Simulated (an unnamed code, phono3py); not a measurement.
# BAs (F-43m): thermal conductivity with phono3py, part 3 of 3

Aim: with force constants in hand, see how mesh, solver, isotopes and boundaries change the conductivity of BAs.

Experimental results on record:
- thermal conductivity 1160 W/m/K near room temperature (given in “Boron isotope effect on the thermal conductivity of boron arsenide single crystals”, 2019, arxiv:1910.02152)
- thermal conductivity 1000 W/m/K near room temperature (given in “Thermal expansion coefficient and lattice anharmonicity of cubic boron arsenide”, 2019, arxiv:1903.01668)

The unnamed code and phono3py 4.10.0; DFT LDA, scalar-relativistic, plane waves, PAW (the session's first sound run).

So far, κ at 300 K (W/m/K): step 3 (relaxation-time solution) 1068; step 8 (q-mesh of the transport sums 11×11×11) 1127; step 9 (q-mesh of the transport sums 15×15×15) 1082; step 10 (q-mesh of the transport sums 21×21×21) 1071; step 12 (boundary mean free path 0.1 micrometre) 108.

### Step 13. Boundary scattering, third order supercell 4×4×4, supercell 4×4×4 (run 2)

Level of this step: DFT LDA, scalar-relativistic, plane waves, PAW; phono3py on the unnamed code's force constants (phono3py).

A boundary term v/L is added to each rate, a simple model of grains or a thin sample.

File phono3py.yaml:

```yaml
phono3py:
  version: "4.10.0"
  frequency_unit_conversion_factor: 15.633302
  symmetry_tolerance: 1.00000e-05

physical_unit:
  atomic_mass: "AMU"
  length: "angstrom"

space_group:
  type: "F-43m"
  number: 216
  Hall_symbol: "F -4 2 3"

primitive_matrix:
- [  1.000000000000000,  0.000000000000000,  0.000000000000000 ]
- [  0.000000000000000,  1.000000000000000,  0.000000000000000 ]
- [  0.000000000000000,  0.000000000000000,  1.000000000000000 ]

supercell_matrix:
- [   4,   0,   0 ]
- [   0,   4,   0 ]
- [   0,   0,   4 ]

# [primitive_cell block left out]
unit_cell:
  lattice:
  - [     0.000000000000000,     2.366041982500000,     2.366041982500000 ] # a
  - [     2.366041982500000,     0.000000000000000,     2.366041982500000 ] # b
  - [     2.366041982500000,     2.366041982500000,     0.000000000000000 ] # c
  points:
  - symbol: B # 1
    coordinates: [  0.000000000000000,  0.000000000000000,  0.000000000000000 ]
    mass: 10.810000
    reduced_to: 1
  - symbol: As # 2
    coordinates: [  0.250000000000000,  0.250000000000000,  0.250000000000000 ]
    mass: 74.921595
    reduced_to: 2

# [supercell block left out]
phonon_supercell_matrix:
- [   4,   0,   0 ]
- [   0,   4,   0 ]
- [   0,   0,   4 ]

# [phonon_primitive_cell block left out]
# [phonon_supercell block left out]
nac:
  born_effective_charge:
  - # 1 (B)
    - [ -0.539462000504067,  0.000000000000000,  0.000000000000000 ]
    - [  0.000000000000000, -0.539462000504067,  0.000000000000000 ]
    - [  0.000000000000000,  0.000000000000000, -0.539462000504067 ]
  - # 2 (As)
    - [  0.539462000504067,  0.000000000000000,  0.000000000000000 ]
    - [  0.000000000000000,  0.539462000504067,  0.000000000000000 ]
    - [  0.000000000000000,  0.000000000000000,  0.539462000504067 ]
  dielectric_constant:
    - [  9.661073176460462,  0.000000000000000,  0.000000000000000 ]
    - [  0.000000000000000,  9.661073176460464,  0.000000000000000 ]
    - [  0.000000000000000,  0.000000000000000,  9.661073176460459 ]
  unit_conversion_factor: 14.399645
```

Started as:

```bash
> phono3py phono3py.yaml --mesh 23 23 23 --br --isotope --boundary-mfp 0.3 --ts 100 150 200 300 400 500 600 800
```

Output:

```text
[banner, memory and clock lines left out]
Rust backend (phonors) using rayon (8 threads).
Running in phono3py.load mode.
Spglib version 2.8.0
----------------------------- General settings -----------------------------
Run mode: conductivity-RTA
HDF5 data compression filter: gzip
Crystal structure was read from "phono3py.yaml".
Supercell (dim): [4 4 4]
Phonon supercell (dim-fc2): [4 4 4]
Primitive matrix:
  [1. 0. 0.]
  [0. 1. 0.]
  [0. 0. 1.]
Spacegroup: F-43m (216)
Use -v option to watch primitive cell, unit cell, and supercell structures.
[...]
----------- Thermal conductivity (W/m-k) with tetrahedron method -----------
#  T(K)        xx         yy         zz         yz         xz         xy
  100.0     191.695    191.695    191.695     -0.000      0.000      0.000
  150.0     244.441    244.441    244.441     -0.000      0.000      0.000
  200.0     259.390    259.390    259.390     -0.000      0.000      0.000
[...]
600.0     211.906    211.906    211.906     -0.000      0.000      0.000
  800.0     188.621    188.621    188.621     -0.000      0.000      0.000

Thermal conductivity related properties were written into
"kappa-m232323.hdf5".
Summary of calculation was written in "phono3py.yaml".
```

Elapsed: 5 min, on 8 threads of Arm Neoverse V2, shared host; peak memory 0.11 GiB; 39 min of CPU time.

This step gave:

* κ at 300 K: 255.2 W/m/K
* κ xx, yy, zz at 300 K: 255.2, 255.2, 255.2 W/m/K

W/m/K. Kappa, by row:

```
T (K)     xx     yy     zz  yz  xz  xy
  100  191.7  191.7  191.7   0   0   0
  150  244.4  244.4  244.4   0   0   0
  200  259.4  259.4  259.4   0   0   0
  300  255.2  255.2  255.2   0   0   0
  400  240.7  240.7  240.7   0   0   0
  500  225.7  225.7  225.7   0   0   0
  600  211.9  211.9  211.9   0   0   0
  800  188.6  188.6  188.6   0   0   0
```

κ at 300 K goes from 1068 in the base run to 255 W/(m K).

### Step 14. Two-phonon phase space, third order supercell 4×4×4, supercell 4×4×4

The two-phonon density of states counts the channels open to a mode, without matrix elements.

phono3py.yaml is that of step 13.

Started as:

```bash
> phono3py phono3py.yaml --mesh 27 27 27 --jdos --gp 0 --num-freq-points 80
```

Output:

```text
[banner, memory and clock lines left out]
Rust backend (phonors) using rayon (8 threads).
Running in phono3py.load mode.
Spglib version 2.8.0
----------------------------- General settings -----------------------------
Run mode: jdos
HDF5 data compression filter: gzip
Crystal structure was read from "phono3py.yaml".
Supercell (dim): [4 4 4]
Phonon supercell (dim-fc2): [4 4 4]
Primitive matrix:
  [1. 0. 0.]
  [0. 1. 0.]
  [0. 0. 1.]
Spacegroup: F-43m (216)
Use -v option to watch primitive cell, unit cell, and supercell structures.
NAC parameters were read from "phono3py.yaml".
fc3 was read from "fc3.hdf5".
fc2 was read from "fc2.hdf5".
----------------------------- Force constants ------------------------------
Max drift of fc3: 0.00060000 (xyz) 0.00060000 (xyz) 0.00060000 (xyz)
Max drift of fc2: 0.00070000 (xx) 0.00070000 (xx)
--------------------------- Calculation settings ---------------------------
Non-analytical term correction (NAC): True
NAC unit conversion factor:  14.39964
BZ integration: Tetrahedron-method
Cutoff frequency: 0.01
Number of frequency sampling points: 80
Mesh sampling: [ 27 27 27 ]
Generating grid system ... [ 27 27 27 ]
  PRB 50, 13035(R) (1994), PRB 55, 10355 (1997)
  G-cutoff distance: 1.39, Number of G-points: 307, Lambda: 0.45
--------------------------------- Joint DOS ---------------------------------
Running harmonic phonon calculations...
======================= Grid point 0 (1/1) =======================
q-point: ( 0.00  0.00  0.00)
Number of triplets: 560
Frequency
   0.041
   0.041
   0.041
  20.995
  20.995
  20.995
Tetrahedron method is used.
Calculations at 80 frequency points are divided into 8 batches.
1/8: [ 1  2  3  4  5  6  7  8  9 10]
2/8: [11 12 13 14 15 16 17 18 19 20]
3/8: [21 22 23 24 25 26 27 28 29 30]
4/8: [31 32 33 34 35 36 37 38 39 40]
5/8: [41 42 43 44 45 46 47 48 49 50]
6/8: [51 52 53 54 55 56 57 58 59 60]
7/8: [61 62 63 64 65 66 67 68 69 70]
8/8: [71 72 73 74 75 76 77 78 79 80]
JDOS is written into "jdos-m272727-g0.dat".
```

It took 0.87 s on 8 threads; peak memory 0.12 GiB; 1.7 s of CPU time.

The joint density of states at Gamma has structure finer than the step of the table below, so its rows give means over 2.5 THz, whole bins alone (the curve runs from 0 to 44.6 THz). Peaks (THz: height): absorption class 1.13: 4.04, 10.74: 2.21, 13.00: 3.73; decay class 13.56: 1.64, 24.86: 4.74, 27.69: 4.12, 38.43: 2.05, 41.25: 5.27, 42.95: 1.14.

The joint density of states at Gamma by frequency; means over each step:

```
frequency (THz)  absorption class (1/THz)  decay class (1/THz)
            2.5                      2.73               0.0175
            5.0                     0.209               0.0771
            7.5                         0                0.286
           10.0                     0.861                0.695
           12.5                      2.47                 1.19
           15.0                      2.61                 1.09
           17.5                      1.11                0.260
           20.0                    0.0745              0.00988
           22.5                    4.2e-6                0.213
           25.0                         0                 3.02
           27.5                         0                 2.79
           30.0                         0                0.852
           32.5                         0               0.0283
           35.0                         0                    0
           37.5                         0                0.583
           40.0                         0                 1.95
           42.5                         0                 1.24
```

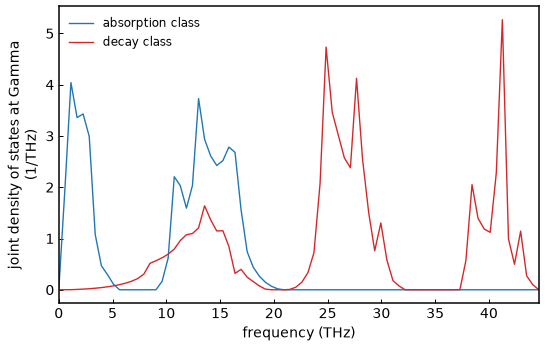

Joint density of states at Gamma, plotted against frequency.

### Step 15. An input with a fault, third order supercell 4×4×4, supercell 4×4×4

This input was changed on purpose, to see how the program answers.

phono3py.yaml is that of step 14.

Started as:

```bash
> phono3py phono3py.yaml --mesh 11 11 11 --br --ts 1
```

Output:

```text
[banner, memory and clock lines left out]
Rust backend (phonors) using rayon (8 threads).
Running in phono3py.load mode.
Spglib version 2.8.0
----------------------------- General settings -----------------------------
Run mode: conductivity-RTA
HDF5 data compression filter: gzip
Crystal structure was read from "phono3py.yaml".
Supercell (dim): [4 4 4]
Phonon supercell (dim-fc2): [4 4 4]
Primitive matrix:
  [1. 0. 0.]
  [0. 1. 0.]
  [0. 0. 1.]
Spacegroup: F-43m (216)
Use -v option to watch primitive cell, unit cell, and supercell structures.
NAC parameters were read from "phono3py.yaml".
fc3 was read from "fc3.hdf5".
fc2 was read from "fc2.hdf5".
----------------------------- Force constants ------------------------------
Max drift of fc3: 0.00060000 (xyz) 0.00060000 (xyz) 0.00060000 (xyz)
Max drift of fc2: 0.00070000 (xx) 0.00070000 (xx)
--------------------------- Calculation settings ---------------------------
Non-analytical term correction (NAC): True
NAC unit conversion factor:  14.39964
BZ integration: Tetrahedron-method
Temperature:  1.0
Cutoff frequency: 0.01
Mesh sampling: [ 11 11 11 ]
Generating grid system ... [ 11 11 11 ]
fc3-r2q-transformation over three atoms: True
========================== Warning ==========================
 Phonon frequency of band index 1 at Gamma is calculated to be 0.041358.
 But this frequency is forced to be zero.
========================== Warning ==========================
 Phonon frequency of band index 2 at Gamma is calculated to be 0.041358.
 But this frequency is forced to be zero.
========================== Warning ==========================
 Phonon frequency of band index 3 at Gamma is calculated to be 0.041358.
 But this frequency is forced to be zero.
--------------------------- Phonon calculations ----------------------------
  PRB 50, 13035(R) (1994), PRB 55, 10355 (1997)
  G-cutoff distance: 1.39, Number of G-points: 307, Lambda: 0.45
Running harmonic phonon calculations...
-------------------- Lattice thermal conductivity (RTA) --------------------
Running heat capacity calculations...
Running velocity calculations...
======================= Grid point 0 (1/56) =======================
q-point: ( 0.00  0.00  0.00)
Boundary mean free path (millimeter): 1000.000
Number of triplets: 56
Frequency     group velocity (x, y, z)     |gv|
   0.041   (   0.000    0.000    0.000)    0.000
   0.041   (   0.000    0.000   -0.000)    0.000
   0.041   (   0.000    0.000    0.000)    0.000
  20.995   (   0.000    0.000   -0.000)    0.000
  20.995   (   0.000    0.000    0.000)    0.000
  20.995   (  -0.000    0.000    0.000)    0.000
======================= Grid point 1 (2/56) =======================
q-point: ( 0.09  0.00  0.00)
Boundary mean free path (millimeter): 1000.000
Number of triplets: 146
Frequency     group velocity (x, y, z)     |gv|
   1.441   ( -23.754   23.754   23.754)   41.144
   1.441   ( -23.754   23.754   23.754)   41.144
   2.641   ( -44.797   44.797   44.797)   77.591
  20.904   (   3.016   -3.016   -3.016)    5.224
  20.904   (   3.016   -3.016   -3.016)    5.224
  21.151   (  -0.920    0.920    0.920)    1.593
[53 grid points left out]
======================= Grid point 310 (56/56) =======================
q-point: (-0.27  0.45  0.18)
Boundary mean free path (millimeter): 1000.000
Number of triplets: 366
Frequency     group velocity (x, y, z)     |gv|
   6.568   (  15.334    7.611   -0.000)   17.118
   7.658   (  -6.887   17.968   -0.000)   19.243
   8.122   (   4.065  -22.113    0.000)   22.484
  18.898   (   0.943   -0.077   -0.000)    0.946
  19.279   (  -4.331    0.341    0.000)    4.345
  21.511   (  -0.188   -3.656    0.000)    3.661
=================== End of collection of collisions ===================
----------- Thermal conductivity (W/m-k) with tetrahedron method -----------
#  T(K)        xx         yy         zz         yz         xz         xy
    1.0       0.000      0.000      0.000     -0.000     -0.000      0.000

Thermal conductivity related properties were written into
"kappa-m111111.hdf5".
Summary of calculation was written in "phono3py.yaml".
```

The job ended after 4.5 s (8 threads; peak memory 0.09 GiB; 29 s of CPU time).

The run finished. A setting was moved off its sound value on purpose, so it serves as a test and not as the result.

The fault put into the input: 1 K on a mesh that holds no mode populated at that temperature.

### Step 16. What came out

* κ at 300 K, RTA, natural isotopes, mesh 23×23×23: 1068 W/m/K
* κ at 300 K, RTA, pure, mesh 23×23×23: 1271 W/m/K

**Reading.** On these constants κ of BAs at 300 K is 1068 W/(m K) in the base run, by relaxation time. On the same constants and mesh the unnamed code's figure, which includes its coherence part, and phono3py's, which doesn't, differ by up to 0.5 %; no usable coherence part from phono3py is at hand on this mesh. The last step of the mesh series (15 to 21) moves κ at 300 K by -1.0 %, while the coarsest mesh gives 213 % of the densest value. Normal processes make 83 % of the three-phonon scattering at 300 K, weighting modes by their heat capacity. A boundary length of 0.1 µm leaves 10 % of κ at 300 K. A boundary length of 0.3 µm leaves 24 % of κ at 300 K. A measured thermal conductivity near room temperature is 1160 W/m/K (arxiv:1910.02152); the calculated 1068 W/m/K differs by -8 %. Part of this agreement may be a cancellation, since four-phonon scattering and the shift of frequencies with temperature are both left out, and a relaxation-time value usually lies below the full solution.

[Logs are printed without paths, hosts, clocks, repeated set-up lines and the standing remarks that a program may print on its own settings, such as how far it seeks lower states.]

[Hosts, paths, dates, database ids (printed as entryN), source tags and the programs' standing remarks are cut or masked in the printed files.]

[A step with changed settings may run another functional than the one named; its input shows which.]

[Pressures of single members of a volume series are the stress at the run's cutoff; with an incomplete basis they can lie off −dE/dV of the same runs, and they are not shown converged.]
